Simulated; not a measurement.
# CSO (singlet): one geometry, many settings at distance O2–S3 = 3.135 Å

What do other methods and options give for CSO (singlet) at this geometry, and how long do they take?

Program: an electronic-structure code, Gaussian basis. Level of theory: the settings change from run to run. These are calculated values, not measurements.

25 further runs of the same task are left out: 10 for a known fault of the program, 1 for a mislabelled method, 13 that didn't finish, 1 set aside as unsound or not needed.

### Step 1. The system

The geometry derives from a PBE0/def2-TZVP stationary point (not a proven minimum). One bond is set to the value named and the two fragments are kept rigid.

3 atoms, charge 0, spin multiplicity 1.

Atoms are counted from 1 here; the program's logs count them from 0.

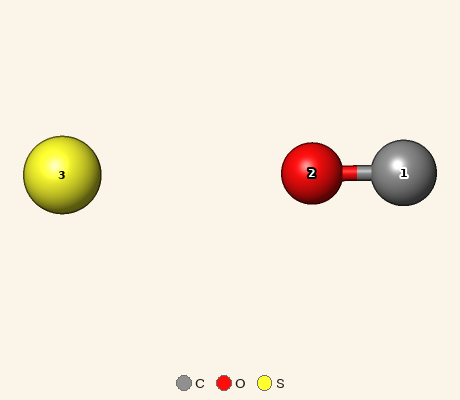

The structure; carbon grey, oxygen red, sulfur yellow; atoms are numbered from 1 in the order of the file.

### Step 2. CASSCF(10,6)/cc-pVDZ

Input file in.yaml:

```yaml
crystal:
  periodic: [false, false, false]
  atoms:
    - {symbol: C, position_ang: [0.000000, 0.000000, -1.810133]}
    - {symbol: O, position_ang: [0.000000, 0.000000, -0.662433]}
    - {symbol: S, position_ang: [0.000000, 0.000000, 2.472567]}
basis:
  gaussian: {orbitals: cc-pVDZ}
correlation: {active_space: {window: {electrons: 10, orbitals: 6}}}
```

On the command line:

```console
$ dft run in.yaml --threads 1 --pin off --events-out ev --progress --plain --max-ram 2393MiB
```

Output:

```text
Functional definition: HF
  name "HF"
  cite "Fock, Z. Phys. 61, 126 (1930) doi:10.1007/BF01340294"
  parent pbe
  exchange = exact_x
  correlation = 0
456 factors; integrals over basis functions are off by at most 1.4e-3 eV
mean field evaluation 1: about -13880.9244 eV, gradient 2.4e1 eV
mean field evaluation 2: about -13880.9285 eV, gradient 2.4e1 eV
mean field evaluation 4: about -13882.2214 eV, gradient 2.2e0 eV
mean field evaluation 8: about -13882.2389 eV, gradient 4.0e-4 eV
mean field evaluation 16: about -13882.0323 eV, gradient 3.9e-3 eV
mean field evaluation 32: about -13882.2382 eV, gradient 1.0e0 eV
mean field -13882.23894321 eV, -510.1628714434 hartree, gradient 2.2e-6 eV, S^2 0.000000; 7 other end points of the search recorded, 0 dependent functions left out
reference -13882.23894321 eV, -510.1628714434 hartree; 15, 15 occupied and 31, 31 virtual orbitals, 456 factors
state -13883.01300023 eV, -510.1913175144 hartree
Total energy: -13883.01300023 eV, -510.1913175144 hartree
```

Wall time 4.5 s (1 thread of Arm Neoverse V1, shared host).

From the report: 36 determinants; active occupations 2.00, 2.00, 2.00, 1.99, 1.96, 0.05.

### Step 3. CISD/def2-mTZVP

Edit in.yaml of step 2 so:

```diff
@@ -7,3 +7,5 @@
 basis:
-  gaussian: {orbitals: cc-pVDZ}
-correlation: {active_space: {window: {electrons: 10, orbitals: 6}}}
+  gaussian: {orbitals: def2-mTZVP}
+correlation: {active_space: {ras: {orbitals: [8, 0, 50], electrons: 16, max_holes: 2, max_particles: 2}, fixed_orbitals: true}}
+scf: {lower_state_search: off}
+output: {forces: true}
```

Launched as before.

Output, shortened:

```text
Functional definition: HF
  name "HF"
  cite "Fock, Z. Phys. 61, 126 (1930) doi:10.1007/BF01340294"
  parent pbe
[...]
579 factors; integrals over basis functions are off by at most 5.1e-4 eV
[...]
mean field -13883.07309956 eV, -510.1935261241 hartree, gradient 2.5e-6 eV, S^2 0.000000; 0 other end points of the search recorded, 0 dependent functions left out
reference -13883.07309956 eV, -510.1935261241 hartree; 15, 15 occupied and 50, 50 virtual orbitals, 579 factors
state -13893.62279832 eV, -510.5812204026 hartree
[...]
Total energy: -13893.62279832 eV, -510.5812204026 hartree
Atom 0 at     0.000000     0.000000    -1.810133 Å, force    -0.000000     0.000000     2.421727 eV/Å
Atom 1 at     0.000000     0.000000    -0.662433 Å, force     0.000000    -0.000000    -2.279272 eV/Å
Atom 2 at     0.000000     0.000000     2.472567 Å, force    -0.000000     0.000000    -0.142455 eV/Å
Dipole moment:    -0.000000    -0.000000    -0.061820 e Å
Checks for a lower state left out: starts, cluster_reference, orbital_swaps, neighbouring_geometries, increment
```

It took 7.5 s on 1 thread of Arm Neoverse V1, shared host; peak memory 0.39 GiB.

From the report: 61,345 determinants.

### Step 4. CCSD on UHF/cc-pVDZ

Input file in.yaml:

```yaml
crystal:
  periodic: [false, false, false]
  atoms:
    - {symbol: C, position_ang: [0.000000, 0.000000, -1.810133]}
    - {symbol: O, position_ang: [0.000000, 0.000000, -0.662433]}
    - {symbol: S, position_ang: [0.000000, 0.000000, 2.472567]}
basis:
  gaussian: {orbitals: cc-pVDZ}
magnetization: {spin_polarized: true, initial_magnetization: 0}
correlation: {method: ccsd, electrons: outside_noble_gas}
accuracy: high
```

Same command.

Output, shortened:

```text
Functional definition: HF
  name "HF"
  cite "Fock, Z. Phys. 61, 126 (1930) doi:10.1007/BF01340294"
  parent pbe
[...]
856 factors; integrals over basis functions are off by at most 3.5e-9 eV
[...]
mean field -13883.88759608 eV, -510.2234583189 hartree, gradient 1.7e-8 eV, S^2 1.019068; 20 other end points of the search recorded, 0 dependent functions left out
determinant -13883.88759608 eV, -510.2234583189 hartree, with singles and doubles -13894.78315794 eV, -510.6238628321 hartree
determinant -13883.88347910 eV, -510.2233070227 hartree, with singles and doubles -13894.78036730 eV, -510.6237602778 hartree
determinant -13883.77948005 eV, -510.2194851280 hartree, with singles and doubles -13894.69436456 eV, -510.6205997353 hartree
determinant -13883.88759608 eV, -510.2234583189 hartree, with singles and doubles -13894.82898014 eV, -510.6255467667 hartree
determinant -13883.88347910 eV, -510.2233070227 hartree, with singles and doubles -13894.82634467 eV, -510.6254499151 hartree
determinant -13883.77948005 eV, -510.2194851280 hartree, with singles and doubles -13894.74091443 eV, -510.6223104116 hartree
determinant -13882.23904200 eV, -510.1628750738 hartree, with singles and doubles -13893.79642369 eV, -510.5876010170 hartree
determinant -13882.03244305 eV, -510.1552827024 hartree, with singles and doubles -13893.64831559 eV, -510.5821581449 hartree
7 core orbitals not correlated: weight in the atoms' cores, before any rotation towards them, 1.000 or more for the frozen orbitals, at most 0.000 for the correlated occupied ones
reference -13883.88759608 eV, -510.2234583189 hartree; 8, 8 occupied and 31, 31 virtual orbitals, 856 factors
second order -10.06254003 eV of doubles, -0.00000000 eV of singles
cycle   1  -10.94138285 eV  change    1.2e-6 eV  update   3.6e-6
[...]
cycle  19  -10.94138284 eV  change  -4.7e-10 eV  update   1.5e-9
WARN: the results are in doubt because among natural orbitals full CI differs from the method by +0.709 eV
Total energy: -13894.82897892 eV, -510.6255467219 hartree
In doubt: among natural orbitals full CI differs from the method by +0.709 eV
```

It took 22 s on 1 thread of Arm Neoverse V1, shared host.

From the report: ⟨S²⟩ of the determinant 1.019 (pure singlet: 0.00); correlation -10.9414 eV; T1 0.017; largest double amplitude 0.27. The determinant is far from a pure spin state, so its energy mixes those of several spin states (harmless only where they are near-degenerate, as at dissociation). The program marks this result as in doubt; its last lines say why.

### Step 5. CCSD(T)/cc-pVDZ

Input file in.yaml:

```yaml
crystal:
  periodic: [false, false, false]
  atoms:
    - {symbol: C, position_ang: [0.000000, 0.000000, -1.810133]}
    - {symbol: O, position_ang: [0.000000, 0.000000, -0.662433]}
    - {symbol: S, position_ang: [0.000000, 0.000000, 2.472567]}
basis:
  gaussian: {orbitals: cc-pVDZ}
magnetization: {spin_polarized: false}
hamiltonian: {xc: {name: B3LYP}}
correlation: {method: ccsd_t, electrons: outside_noble_gas}
scf: {lower_state_search: off}
output: {forces: true}
```

Launched as before.

Output, shortened:

```text
Functional definition: B3LYP
  name "B3LYP"
  cite "Stephens, Devlin, Chabalowski & Frisch, J. Phys. Chem. 98, 11623 (1994) doi:10.1021/j100096a001"
  cite "Becke, Phys. Rev. A 38, 3098 (1988) doi:10.1103/PhysRevA.38.3098"
  cite "Lee, Yang & Parr, Phys. Rev. B 37, 785 (1988) doi:10.1103/PhysRevB.37.785"
  cite "Vosko, Wilk & Nusair, Can. J. Phys. 58, 1200 (1980) doi:10.1139/p80-159"
[...]
456 factors; integrals over basis functions are off by at most 1.4e-3 eV
[...]
mean field -13915.55571770 eV, -511.3872403231 hartree, gradient 2.5e-6 eV, S^2 0.000000; 0 other end points of the search recorded, 0 dependent functions left out; unrestricted orbitals would lower it
7 core orbitals not correlated: weight in the atoms' cores, before any rotation towards them, 1.000 or more for the frozen orbitals, at most 0.000 for the correlated occupied ones
reference -13881.80817825 eV, -510.1470411230 hartree; 8, 8 occupied and 31, 31 virtual orbitals, 456 factors
second order -11.05247691 eV of doubles, -0.30603532 eV of singles
cycle   1  -11.08826913 eV  change    2.5e-1 eV  update   1.2e-1
[...]
cycle  21  -11.89701066 eV  change   8.5e-10 eV  update   6.2e-8
perturbative correction -0.48588558 eV, -0.0178559659 hartree
[...]
Total energy: -13894.19107449 eV, -510.6021041667 hartree
Atom 0 at     0.000000     0.000000    -1.810133 Å, force     0.000000    -0.000000     0.227557 eV/Å
Atom 1 at     0.000000     0.000000    -0.662433 Å, force     0.000000     0.000000    -0.156805 eV/Å
Atom 2 at     0.000000     0.000000     2.472567 Å, force     0.000000    -0.000000    -0.070752 eV/Å
Dipole moment:     0.000000    -0.000000    -0.023076 e Å
Checks for a lower state left out: starts, cluster_reference, orbital_swaps, neighbouring_geometries, increment
```

Run time: 4 s. Hardware: 1 thread of Arm Neoverse V1, shared host.

From the report: correlation -12.3829 eV; T1 0.010; largest double amplitude 0.25. The orbitals are Kohn-Sham ones, so correlation energy and T1 don't compare with those on Hartree-Fock orbitals.

### Step 6. CASSCF(2,4)/cc-pVDZ

Input file in.yaml:

```yaml
crystal:
  periodic: [false, false, false]
  atoms:
    - {symbol: C, position_ang: [0.000000, 0.000000, -1.810133]}
    - {symbol: O, position_ang: [0.000000, 0.000000, -0.662433]}
    - {symbol: S, position_ang: [0.000000, 0.000000, 2.472567]}
basis:
  gaussian: {orbitals: cc-pVDZ}
correlation: {active_space: {window: {electrons: 2, orbitals: 4}}}
output: {forces: true}
```

Same command.

Output, shortened:

```text
Functional definition: HF
  name "HF"
  cite "Fock, Z. Phys. 61, 126 (1930) doi:10.1007/BF01340294"
  parent pbe
[...]
456 factors; integrals over basis functions are off by at most 1.4e-3 eV
[...]
mean field -13882.23894321 eV, -510.1628714434 hartree, gradient 2.2e-6 eV, S^2 0.000000; 7 other end points of the search recorded, 0 dependent functions left out
reference -13882.23894321 eV, -510.1628714434 hartree; 15, 15 occupied and 31, 31 virtual orbitals, 456 factors
state -13883.02862249 eV, -510.1918916216 hartree
[...]
Total energy: -13883.02862249 eV, -510.1918916216 hartree
Atom 0 at     0.000000     0.000000    -1.810133 Å, force    -0.000000    -0.000000     3.928497 eV/Å
Atom 1 at     0.000000     0.000000    -0.662433 Å, force     0.000000     0.000000    -3.825431 eV/Å
Atom 2 at     0.000000     0.000000     2.472567 Å, force    -0.000000     0.000000    -0.103066 eV/Å
Dipole moment:    -0.000000     0.000000    -0.086694 e Å
```

Run time: 7.5 s. Hardware: 1 thread of Arm Neoverse V1, shared host.

From the report: 16 determinants; active occupations 1.96, 0.04, 0.00, 0.00.

### Step 7. MP2 on UHF/cc-pVDZ

Edit in.yaml of step 6 so:

```diff
@@ -8,3 +8,4 @@
   gaussian: {orbitals: cc-pVDZ}
-correlation: {active_space: {window: {electrons: 2, orbitals: 4}}}
-output: {forces: true}
+magnetization: {spin_polarized: true, initial_magnetization: 0}
+correlation: {method: mp2, electrons: valence}
+scf: {lower_state_search: light}
```

Same command.

Output, shortened:

```text
Functional definition: HF
  name "HF"
  cite "Fock, Z. Phys. 61, 126 (1930) doi:10.1007/BF01340294"
  parent pbe
[...]
456 factors; integrals over basis functions are off by at most 1.4e-3 eV
[...]
mean field -13883.88749640 eV, -510.2234546556 hartree, gradient 7.2e-9 eV, S^2 1.019068; 20 other end points of the search recorded, 0 dependent functions left out
7 core orbitals not correlated: weight in the atoms' cores, before any rotation towards them, 1.000 or more for the frozen orbitals, at most 0.000 for the correlated occupied ones
reference -13883.88749640 eV, -510.2234546556 hartree; 8, 8 occupied and 31, 31 virtual orbitals, 456 factors
second order -10.06251159 eV of doubles, -0.00000000 eV of singles
Total energy: -13893.95000798 eV, -510.5932451359 hartree
```

Run time: 3.8 s. Hardware: 1 thread of Arm Neoverse V1, shared host.

From the report: ⟨S²⟩ of the determinant 1.019 (pure singlet: 0.00). The determinant is far from a pure spin state, so its energy mixes those of several spin states (harmless only where they are near-degenerate, as at dissociation).

### Step 8. The runs in one table

 † marks a result that the program doubts.

```csv
level,correlated,functions,energy (eV),time
"CASSCF(10,6)/cc-pVDZ",,46,-13883.0130,4.5 s
CISD/def2-mTZVP,outside noble gas,65,-13893.6228,7.5 s
CCSD on UHF/cc-pVDZ †,outside noble gas,46,-13894.8290,22 s
CCSD(T)/cc-pVDZ (on B3LYP orbitals),outside noble gas,46,-13894.1911,4 s
"CASSCF(2,4)/cc-pVDZ",,46,-13883.0286,7.5 s
MP2 on UHF/cc-pVDZ,valence,46,-13893.9500,3.8 s
```

### Step 9. Summary of results

```
quantity                        value
    runs                            6
quickest    MP2 on UHF/cc-pVDZ, 3.8 s
 slowest  CCSD on UHF/cc-pVDZ †, 22 s
```

What this shows: Total energies in different bases, with other cores or another treatment of relativity can't be set against each other. CCSD on UHF/cc-pVDZ † took 6 times as long as MP2 on UHF/cc-pVDZ; the jobs differ in more than the method.
